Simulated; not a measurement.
**C6H18N3NbO: a spread of methods and bases**

Aim: run C6H18N3NbO under a spread of inputs, and see what each costs and gives.

Program: an electronic-structure code, Gaussian basis. Level of theory: the settings change from run to run. These are calculated values, not measurements.

## (1) The molecule

The structure was relaxed beforehand with PBE0-D4 in a triple-zeta def2 set. Nb takes a core potential in def2 sets; no spin-orbit term is included.

SMILES `C[N](C)[Nb](=[O])([N](C)C)[N](C)C`, 29 atoms, charge 0, spin multiplicity 1.

Atoms are counted from 1 here; the program's logs count them from 0.

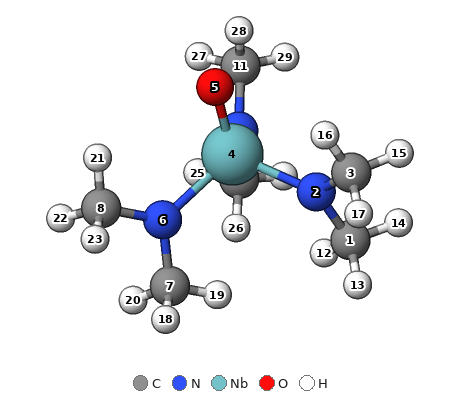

The geometry (carbon grey, nitrogen blue, niobium teal, oxygen red, hydrogen white); atoms are numbered from 1 in the order of the file.

## (2) r2SCAN/x2c-TZVPPall

This run has charge -1, multiplicity 2, atoms shaken by 0.03 Å, a grid of angular degree 23, rVV10 dispersion, high accuracy.

in.yaml

```yaml
crystal:
  periodic: [false, false, false]
  atoms:
    - {symbol: C, position_ang: [-1.657182, 0.558916, 1.793570]}
    - {symbol: N, position_ang: [-0.230177, 0.329100, 1.836049]}
    - {symbol: C, position_ang: [0.303223, 0.484045, 3.161033]}
    - {symbol: Nb, position_ang: [0.835239, -0.282127, 0.282060]}
    - {symbol: O, position_ang: [2.257508, -0.760250, 0.718638]}
    - {symbol: N, position_ang: [0.894564, 1.264516, -1.026904]}
    - {symbol: C, position_ang: [-0.225011, 2.044268, -1.399725]}
    - {symbol: C, position_ang: [2.145967, 1.756905, -1.683121]}
    - {symbol: N, position_ang: [-0.114922, -1.788533, -0.587804]}
    - {symbol: C, position_ang: [-1.379604, -1.567851, -1.436347]}
    - {symbol: C, position_ang: [0.272831, -3.130984, -0.696157]}
    - {symbol: H, position_ang: [-2.118853, 0.301960, 0.819389]}
    - {symbol: H, position_ang: [-1.985623, 1.485851, 2.097148]}
    - {symbol: H, position_ang: [-2.185198, -0.190616, 2.480702]}
    - {symbol: H, position_ang: [-0.144238, -0.135906, 3.875194]}
    - {symbol: H, position_ang: [1.290447, 0.360407, 3.105377]}
    - {symbol: H, position_ang: [0.132239, 1.532136, 3.510831]}
    - {symbol: H, position_ang: [-0.092856, 3.218571, -1.067439]}
    - {symbol: H, position_ang: [-1.107249, 1.726302, -0.875068]}
    - {symbol: H, position_ang: [-0.405250, 2.077764, -2.474154]}
    - {symbol: H, position_ang: [2.972174, 1.163180, -1.346329]}
    - {symbol: H, position_ang: [2.024106, 1.702930, -2.731126]}
    - {symbol: H, position_ang: [2.392664, 2.800542, -1.412644]}
    - {symbol: H, position_ang: [-2.197384, -2.205130, -0.975511]}
    - {symbol: H, position_ang: [-1.264113, -1.886814, -2.442801]}
    - {symbol: H, position_ang: [-1.652937, -0.524866, -1.419826]}
    - {symbol: H, position_ang: [0.526489, -3.452476, -1.729690]}
    - {symbol: H, position_ang: [1.247331, -3.233444, -0.141474]}
    - {symbol: H, position_ang: [-0.427039, -3.804910, -0.256309]}
basis:
  gaussian: {orbitals: x2c-TZVPPall, final_grid: {core_spheres: 8, valence_spheres: 7, degree: 23}}
total_charge: -1
magnetization: {spin_polarized: true, initial_magnetization: 1}
hamiltonian: {xc: {name: r2SCAN}, dispersion: rvv10}
accuracy: high
output: {forces: true}
```

Launch:

```console
$ dft run in.yaml --threads 11 --pin off --events-out ev --progress --plain --max-ram 110592MiB --backend cuda --devices 0, --max-vram 75GiB
```

What it wrote, shortened:

```text
Functional definition: r2SCAN+rVV10
  name "r2SCAN+rVV10"
  cite "Furness, Kaplan, Ning, Perdew & Sun, J. Phys. Chem. Lett. 11, 8208 (2020) doi:10.1021/acs.jpclett.0c02405"
  cite "Furness, Kaplan, Ning, Perdew & Sun, J. Phys. Chem. Lett. 11, 9248 (2020) doi:10.1021/acs.jpclett.0c03077"
  cite "Vydrov & Van Voorhis, J. Chem. Phys. 133, 244103 (2010) doi:10.1063/1.3521275"
  cite "Sabatini, Gorni & de Gironcoli, Phys. Rev. B 87, 041108(R) (2013) doi:10.1103/PhysRevB.87.041108"
  cite "Ning et al., Phys. Rev. B 106, 075422 (2022) doi:10.1103/PhysRevB.106.075422"
  parent "r2scan"
[...]
11810 factors; integrals over basis functions are off by at most 1.6e-7 eV
[...]
mean field -116967.83171977 eV, -4298.4885320577 hartree, gradient 8.0e-8 eV, S^2 0.752511; 10 other end points of the search recorded, 0 dependent functions left out
[...]
reference -116967.83173393 eV, -4298.4885325779 hartree; 63, 62 occupied and 578, 579 virtual orbitals, 11810 factors
Total energy: -116967.83173393 eV, -4298.4885325779 hartree
Relativity: scalar
Atom 0 at    -1.657182     0.558916     1.793570 Å, force     0.036934    -3.944074    -0.239107 eV/Å
Atom 1 at    -0.230177     0.329100     1.836049 Å, force    -1.464656     0.083796     0.969707 eV/Å
Atom 2 at     0.303223     0.484045     3.161033 Å, force    -3.097885     2.497482    -1.159693 eV/Å
[...]
Atom 13 at    -2.185198    -0.190616     2.480702 Å, force     0.439168     0.653468    -0.368640 eV/Å
Atom 14 at    -0.144238    -0.135906     3.875194 Å, force    -0.783985    -1.370595     1.251275 eV/Å
Atom 15 at     1.290447     0.360407     3.105377 Å, force     4.069518    -0.690419     0.161907 eV/Å
Atom 16 at     0.132239     1.532136     3.510831 Å, force     0.065338    -0.143247     0.033915 eV/Å
Atom 17 at    -0.092856     3.218571    -1.067439 Å, force    -0.277984    -1.877801    -0.538305 eV/Å
Atom 18 at    -1.107249     1.726302    -0.875068 Å, force    -0.646840    -0.211373     0.169600 eV/Å
Atom 19 at    -0.405250     2.077764    -2.474154 Å, force    -0.153291    -0.090385    -0.436176 eV/Å
Atom 20 at     2.972174     1.163180    -1.346329 Å, force     0.510077    -0.528746    -0.039748 eV/Å
Atom 21 at     2.024106     1.702930    -2.731126 Å, force     0.087037    -0.106560    -1.551785 eV/Å
Atom 22 at     2.392664     2.800542    -1.412644 Å, force    -0.319904     0.020044     0.055441 eV/Å
Atom 23 at    -2.197384    -2.205130    -0.975511 Å, force     0.461186     0.695535    -0.429093 eV/Å
Atom 24 at    -1.264113    -1.886814    -2.442801 Å, force     0.472510    -0.353455    -1.246286 eV/Å
Atom 25 at    -1.652937    -0.524866    -1.419826 Å, force    -0.208551     0.370408     0.021292 eV/Å
Atom 26 at     0.526489    -3.452476    -1.729690 Å, force    -0.324365     0.040480    -0.015462 eV/Å
Atom 27 at     1.247331    -3.233444    -0.141474 Å, force    -0.757277    -0.228499    -0.298329 eV/Å
Atom 28 at    -0.427039    -3.804910    -0.256309 Å, force    -0.840888    -0.891226     0.319616 eV/Å
Dipole moment:    -0.585325    -0.196395     0.106801 e Å
```

Wall time 41 s (1 × H100 with 11 threads of AMD EPYC 7R13, shared host); peak host memory 3.2 GiB.

Largest force 11.479 eV/Å, ⟨S²⟩ 0.753.

## (3) BLYP/cc-pVTZ-DK

Set apart from the defaults: charge -1, multiplicity 2, atoms shaken by 0.08 Å, D3(BJ) dispersion.

in.yaml

```yaml
crystal:
  periodic: [false, false, false]
  atoms:
    - {symbol: C, position_ang: [-1.571150, 0.472108, 1.795885]}
    - {symbol: N, position_ang: [-0.274788, 0.361481, 1.794911]}
    - {symbol: C, position_ang: [0.275315, 0.578399, 3.133667]}
    - {symbol: Nb, position_ang: [0.761373, -0.337699, 0.293647]}
    - {symbol: O, position_ang: [2.426984, -0.777883, 0.576466]}
    - {symbol: N, position_ang: [0.970096, 1.238547, -1.004210]}
    - {symbol: C, position_ang: [-0.296464, 2.059474, -1.273772]}
    - {symbol: C, position_ang: [2.202673, 1.771390, -1.476964]}
    - {symbol: N, position_ang: [-0.155143, -1.774005, -0.857431]}
    - {symbol: C, position_ang: [-1.414632, -1.539089, -1.331884]}
    - {symbol: C, position_ang: [0.269641, -3.094095, -0.615607]}
    - {symbol: H, position_ang: [-2.121777, 0.291077, 0.882171]}
    - {symbol: H, position_ang: [-1.953072, 1.745561, 2.087175]}
    - {symbol: H, position_ang: [-2.294416, -0.203403, 2.406032]}
    - {symbol: H, position_ang: [-0.185223, -0.082108, 3.946083]}
    - {symbol: H, position_ang: [1.183771, 0.372011, 3.210304]}
    - {symbol: H, position_ang: [0.309332, 1.480407, 3.504123]}
    - {symbol: H, position_ang: [-0.078779, 3.096845, -0.912854]}
    - {symbol: H, position_ang: [-1.231038, 1.717463, -0.784338]}
    - {symbol: H, position_ang: [-0.351743, 1.958754, -2.485413]}
    - {symbol: H, position_ang: [2.971461, 1.052636, -1.432311]}
    - {symbol: H, position_ang: [1.862039, 1.625373, -2.785253]}
    - {symbol: H, position_ang: [2.362348, 2.732354, -1.478364]}
    - {symbol: H, position_ang: [-2.345162, -2.238757, -0.908185]}
    - {symbol: H, position_ang: [-1.238065, -1.782733, -2.403432]}
    - {symbol: H, position_ang: [-1.793357, -0.505850, -1.419222]}
    - {symbol: H, position_ang: [0.514360, -3.482802, -1.656340]}
    - {symbol: H, position_ang: [1.087883, -3.254350, -0.032524]}
    - {symbol: H, position_ang: [-0.438480, -3.941906, -0.201159]}
basis:
  gaussian: {orbitals: cc-pVTZ-DK}
total_charge: -1
magnetization: {spin_polarized: true, initial_magnetization: 1}
hamiltonian: {xc: {name: BLYP}, dispersion: d3bj}
```

The command is unchanged.

What it wrote, shortened:

```text
Functional definition: BLYP
  name "BLYP"
  cite "Becke, Phys. Rev. A 38, 3098 (1988) doi:10.1103/PhysRevA.38.3098"
  cite "Lee, Yang & Parr, Phys. Rev. B 37, 785 (1988) doi:10.1103/PhysRevB.37.785"
[...]
3325 factors; their error is unknown
[...]
mean field -116972.97172470 eV, -4298.6774237549 hartree, gradient 6.1e-6 eV, S^2 0.751635; 10 other end points of the search recorded, 0 dependent functions left out
reference -116972.97234570 eV, -4298.6774465760 hartree; 63, 62 occupied and 566, 567 virtual orbitals, 3325 factors
Total energy: -116974.75076834 eV, -4298.7428024028 hartree
Relativity: scalar
```

Run time: 12 s. Hardware: 1 × H100 with 11 threads of AMD EPYC 7R13, shared host; peak host memory 1.4 GiB.

⟨S²⟩ 0.752.

## (4) wB97X/cc-pVTZ-DK

This run has multiplicity 3, finite nuclei, high accuracy.

in.yaml

```yaml
crystal:
  periodic: [false, false, false]
  atoms:
    - {symbol: C, position_ang: [-1.684787, 0.514714, 1.808748]}
    - {symbol: N, position_ang: [-0.258234, 0.320293, 1.839147]}
    - {symbol: C, position_ang: [0.293646, 0.518154, 3.158374]}
    - {symbol: Nb, position_ang: [0.774448, -0.246140, 0.234297]}
    - {symbol: O, position_ang: [2.338833, -0.741592, 0.704063]}
    - {symbol: N, position_ang: [0.908948, 1.281282, -1.035213]}
    - {symbol: C, position_ang: [-0.225868, 2.096662, -1.383327]}
    - {symbol: C, position_ang: [2.126777, 1.742580, -1.658158]}
    - {symbol: N, position_ang: [-0.167742, -1.758171, -0.653751]}
    - {symbol: C, position_ang: [-1.379812, -1.574021, -1.409294]}
    - {symbol: C, position_ang: [0.292158, -3.126294, -0.680756]}
    - {symbol: H, position_ang: [-2.093247, 0.325760, 0.811112]}
    - {symbol: H, position_ang: [-1.960970, 1.541150, 2.090999]}
    - {symbol: H, position_ang: [-2.198837, -0.168315, 2.500535]}
    - {symbol: H, position_ang: [-0.164658, -0.164471, 3.888742]}
    - {symbol: H, position_ang: [1.369372, 0.339832, 3.156161]}
    - {symbol: H, position_ang: [0.116961, 1.543753, 3.513447]}
    - {symbol: H, position_ang: [-0.069405, 3.146881, -1.097207]}
    - {symbol: H, position_ang: [-1.133136, 1.758604, -0.873055]}
    - {symbol: H, position_ang: [-0.425811, 2.074592, -2.464565]}
    - {symbol: H, position_ang: [2.971985, 1.123519, -1.355853]}
    - {symbol: H, position_ang: [2.050814, 1.707060, -2.754582]}
    - {symbol: H, position_ang: [2.347874, 2.783096, -1.379067]}
    - {symbol: H, position_ang: [-2.208448, -2.169749, -0.999443]}
    - {symbol: H, position_ang: [-1.247702, -1.869971, -2.460139]}
    - {symbol: H, position_ang: [-1.695678, -0.526153, -1.409961]}
    - {symbol: H, position_ang: [0.470801, -3.466596, -1.711161]}
    - {symbol: H, position_ang: [1.223396, -3.230257, -0.123097]}
    - {symbol: H, position_ang: [-0.450878, -3.804301, -0.236499]}
basis:
  gaussian: {orbitals: cc-pVTZ-DK, nuclear_model: gaussian}
magnetization: {spin_polarized: true, initial_magnetization: 2}
hamiltonian: {xc: {name: wB97X}}
accuracy: high
output: {forces: true}
```

The command is unchanged.

What it wrote, shortened:

```text
Functional definition: wB97X
  name "wB97X"
  cite "Chai & Head-Gordon, J. Chem. Phys. 128, 084106 (2008) doi:10.1063/1.2834918"
  cite "Becke, J. Chem. Phys. 107, 8554 (1997) doi:10.1063/1.475007"
[...]
  # The coefficients of nought are those of the uniform gas.
[...]
      + exact_x_lr(omega)
[...]
      + integral(e_c_pw_opposite_spin*poly(b97_u_opposite, 1, cos1, cos2, cos3, cos4))
11835 factors; integrals over basis functions are off by at most 1.0e-7 eV
1089 factors; integrals over basis functions are off by at most 2.7e-9 eV
[...]
mean field -116973.91213069 eV, -4298.7119830376 hartree, gradient 7.3e-8 eV, S^2 2.019792; 12 other end points of the search recorded, 0 dependent functions left out
[...]
reference -116973.91212504 eV, -4298.7119828298 hartree; 63, 61 occupied and 566, 568 virtual orbitals, 11835 factors
Total energy: -116973.91212504 eV, -4298.7119828298 hartree
[...]
Atom 19 at    -0.425811     2.074592    -2.464565 Å, force    -0.032741     0.054704    -0.026072 eV/Å
Atom 20 at     2.971985     1.123519    -1.355853 Å, force    -0.068460     0.011322     0.019104 eV/Å
Atom 21 at     2.050814     1.707060    -2.754582 Å, force    -0.020451     0.012169     0.030921 eV/Å
Atom 22 at     2.347874     2.783096    -1.379067 Å, force    -0.011460    -0.037077    -0.046607 eV/Å
Atom 23 at    -2.208448    -2.169749    -0.999443 Å, force     0.155856    -0.029199     0.005274 eV/Å
Atom 24 at    -1.247702    -1.869971    -2.460139 Å, force     0.061152    -0.047518     0.133214 eV/Å
Atom 25 at    -1.695678    -0.526153    -1.409961 Å, force     0.095794    -0.076206     0.034143 eV/Å
Atom 26 at     0.470801    -3.466596    -1.711161 Å, force    -0.098585     0.119738     0.063019 eV/Å
Atom 27 at     1.223396    -3.230257    -0.123097 Å, force    -0.067664     0.102100    -0.027961 eV/Å
Atom 28 at    -0.450878    -3.804301    -0.236499 Å, force    -0.032744     0.090029    -0.067391 eV/Å
Dipole moment:    -1.043728    -0.201117    -0.515503 e Å
```

Wall time 1.8 min (1 × H100 with 11 threads of AMD EPYC 7R13, shared host); peak host memory 4.4 GiB.

Largest force 4.831 eV/Å, dipole 5.67 D, ⟨S²⟩ 2.020.

## (5) wB97M-V/def2-TZVPD

Options: atoms shaken by 0.03 Å, the search for lower states set to light.

in.yaml

```yaml
crystal:
  periodic: [false, false, false]
  atoms:
    - {symbol: C, position_ang: [-1.661430, 0.530971, 1.845158]}
    - {symbol: N, position_ang: [-0.238794, 0.307094, 1.756693]}
    - {symbol: C, position_ang: [0.267121, 0.531316, 3.156946]}
    - {symbol: Nb, position_ang: [0.760360, -0.273802, 0.247557]}
    - {symbol: O, position_ang: [2.358847, -0.700219, 0.653801]}
    - {symbol: N, position_ang: [0.933472, 1.276023, -1.015866]}
    - {symbol: C, position_ang: [-0.222948, 2.070360, -1.399585]}
    - {symbol: C, position_ang: [2.156220, 1.769892, -1.661310]}
    - {symbol: N, position_ang: [-0.146306, -1.751849, -0.651147]}
    - {symbol: C, position_ang: [-1.362986, -1.573517, -1.408375]}
    - {symbol: C, position_ang: [0.280917, -3.145685, -0.652780]}
    - {symbol: H, position_ang: [-2.094418, 0.301723, 0.805711]}
    - {symbol: H, position_ang: [-1.978457, 1.484476, 2.150798]}
    - {symbol: H, position_ang: [-2.181936, -0.142810, 2.499582]}
    - {symbol: H, position_ang: [-0.157992, -0.199640, 3.889294]}
    - {symbol: H, position_ang: [1.377180, 0.369785, 3.113874]}
    - {symbol: H, position_ang: [0.115569, 1.568108, 3.465735]}
    - {symbol: H, position_ang: [-0.012763, 3.153585, -1.076750]}
    - {symbol: H, position_ang: [-1.128878, 1.724435, -0.881636]}
    - {symbol: H, position_ang: [-0.394221, 2.088519, -2.421026]}
    - {symbol: H, position_ang: [2.965733, 1.125262, -1.335653]}
    - {symbol: H, position_ang: [2.050679, 1.715673, -2.789325]}
    - {symbol: H, position_ang: [2.290979, 2.778812, -1.418235]}
    - {symbol: H, position_ang: [-2.250038, -2.139631, -0.963626]}
    - {symbol: H, position_ang: [-1.219249, -1.860892, -2.468599]}
    - {symbol: H, position_ang: [-1.744402, -0.531991, -1.396866]}
    - {symbol: H, position_ang: [0.414947, -3.443222, -1.681762]}
    - {symbol: H, position_ang: [1.259493, -3.251387, -0.058269]}
    - {symbol: H, position_ang: [-0.479271, -3.758577, -0.206091]}
basis:
  gaussian: {orbitals: def2-TZVPD}
hamiltonian: {xc: {name: wB97M-V}}
scf: {lower_state_search: light}
```

Launched as before.

What it wrote, shortened:

```text
Functional definition: wB97M-V
  name "wB97M-V"
  cite "Mardirossian & Head-Gordon, J. Chem. Phys. 144, 214110 (2016) doi:10.1063/1.4952647"
  cite "Becke, J. Chem. Phys. 107, 8554 (1997) doi:10.1063/1.475007"
  cite "Vydrov & Van Voorhis, J. Chem. Phys. 133, 244103 (2010) doi:10.1063/1.3521275"
  # Of w^i u^j: cxij and so on, Table III.
[...]
  gx(w, u) = 1 - cx + cx01*u + cx10*w
  gss(w, u) = css00 + css04*u^4 + css10*w + css20*w^2 + css43*w^4*u^3
  gos(w, u) = cos00 + cos10*w + (cos20 + cos21*u)*w^2 + (cos60 + cos61*u)*w^6
[...]
      + integral(e_c_pw_mod_opposite_spin*gos(b97_w_opposite, b97_u_opposite)) + vv10(b, c)
3025 factors; their error is unknown
1137 factors; integrals over basis functions are off by at most 8.8e-6 eV
[...]
mean field -14582.64968853 eV, -535.9024915785 hartree, gradient 5.1e-5 eV, S^2 0.000000; 0 other end points of the search recorded, 0 dependent functions left out
reference -14582.64978810 eV, -535.9024952378 hartree; 48, 48 occupied and 527, 527 virtual orbitals, 3025 factors
Total energy: -14582.64978810 eV, -535.9024952378 hartree
```

It took 4.2 s on 1 × H100 with 11 threads of AMD EPYC 7R13, shared host; peak host memory 1.4 GiB.

## (6) B97/cc-pVTZ-DK

in.yaml

```yaml
crystal:
  periodic: [false, false, false]
  atoms:
    - {symbol: C, position_ang: [-1.684787, 0.514714, 1.808748]}
    - {symbol: N, position_ang: [-0.258234, 0.320293, 1.839147]}
    - {symbol: C, position_ang: [0.293646, 0.518154, 3.158374]}
    - {symbol: Nb, position_ang: [0.774448, -0.246140, 0.234297]}
    - {symbol: O, position_ang: [2.338833, -0.741592, 0.704063]}
    - {symbol: N, position_ang: [0.908948, 1.281282, -1.035213]}
    - {symbol: C, position_ang: [-0.225868, 2.096662, -1.383327]}
    - {symbol: C, position_ang: [2.126777, 1.742580, -1.658158]}
    - {symbol: N, position_ang: [-0.167742, -1.758171, -0.653751]}
    - {symbol: C, position_ang: [-1.379812, -1.574021, -1.409294]}
    - {symbol: C, position_ang: [0.292158, -3.126294, -0.680756]}
    - {symbol: H, position_ang: [-2.093247, 0.325760, 0.811112]}
    - {symbol: H, position_ang: [-1.960970, 1.541150, 2.090999]}
    - {symbol: H, position_ang: [-2.198837, -0.168315, 2.500535]}
    - {symbol: H, position_ang: [-0.164658, -0.164471, 3.888742]}
    - {symbol: H, position_ang: [1.369372, 0.339832, 3.156161]}
    - {symbol: H, position_ang: [0.116961, 1.543753, 3.513447]}
    - {symbol: H, position_ang: [-0.069405, 3.146881, -1.097207]}
    - {symbol: H, position_ang: [-1.133136, 1.758604, -0.873055]}
    - {symbol: H, position_ang: [-0.425811, 2.074592, -2.464565]}
    - {symbol: H, position_ang: [2.971985, 1.123519, -1.355853]}
    - {symbol: H, position_ang: [2.050814, 1.707060, -2.754582]}
    - {symbol: H, position_ang: [2.347874, 2.783096, -1.379067]}
    - {symbol: H, position_ang: [-2.208448, -2.169749, -0.999443]}
    - {symbol: H, position_ang: [-1.247702, -1.869971, -2.460139]}
    - {symbol: H, position_ang: [-1.695678, -0.526153, -1.409961]}
    - {symbol: H, position_ang: [0.470801, -3.466596, -1.711161]}
    - {symbol: H, position_ang: [1.223396, -3.230257, -0.123097]}
    - {symbol: H, position_ang: [-0.450878, -3.804301, -0.236499]}
basis:
  gaussian: {orbitals: cc-pVTZ-DK}
hamiltonian: {xc: {name: B97}}
output: {forces: true}
```

Launched as before.

What it wrote, shortened:

```text
Functional definition: B97
  name "B97"
  cite "Becke, J. Chem. Phys. 107, 8554 (1997) doi:10.1063/1.475007"
[...]
      + integral(e_c_pw_opposite_spin*poly(b97_u_opposite, cos0, cos1, cos2))
3467 factors; their error is unknown
[...]
mean field -116972.27846798 eV, -4298.6519470404 hartree, gradient 3.3e-5 eV, S^2 0.000000; 0 other end points of the search recorded, 0 dependent functions left out
[...]
reference -116972.27851735 eV, -4298.6519488544 hartree; 62, 62 occupied and 567, 567 virtual orbitals, 3467 factors
Total energy: -116972.27851735 eV, -4298.6519488544 hartree
Relativity: scalar
Atom 0 at    -1.684787     0.514714     1.808748 Å, force    -0.347658     0.045147    -0.005595 eV/Å
Atom 1 at    -0.258234     0.320293     1.839147 Å, force     0.055915    -0.015266    -0.063089 eV/Å
[...]
Atom 19 at    -0.425811     2.074592    -2.464565 Å, force    -0.018999     0.017149    -0.035887 eV/Å
Atom 20 at     2.971985     1.123519    -1.355853 Å, force     0.022366    -0.000062    -0.006447 eV/Å
Atom 21 at     2.050814     1.707060    -2.754582 Å, force     0.016121     0.007508    -0.039822 eV/Å
Atom 22 at     2.347874     2.783096    -1.379067 Å, force     0.024826     0.036171    -0.004066 eV/Å
Atom 23 at    -2.208448    -2.169749    -0.999443 Å, force    -0.040149    -0.018212    -0.004112 eV/Å
Atom 24 at    -1.247702    -1.869971    -2.460139 Å, force    -0.014679    -0.012712    -0.041253 eV/Å
Atom 25 at    -1.695678    -0.526153    -1.409961 Å, force    -0.021141    -0.010371    -0.011597 eV/Å
Atom 26 at     0.470801    -3.466596    -1.711161 Å, force     0.010258    -0.031967    -0.028468 eV/Å
Atom 27 at     1.223396    -3.230257    -0.123097 Å, force     0.013001    -0.018487     0.005187 eV/Å
Atom 28 at    -0.450878    -3.804301    -0.236499 Å, force    -0.013812    -0.040226     0.010618 eV/Å
Dipole moment:    -0.638462     0.201845    -0.191859 e Å
```

Run time: 6 s. Hardware: 1 × H100 with 11 threads of AMD EPYC 7R13, shared host; peak host memory 1.6 GiB.

Largest force 0.351 eV/Å, dipole 3.35 D.

(Part 1 of 2 ends here.)
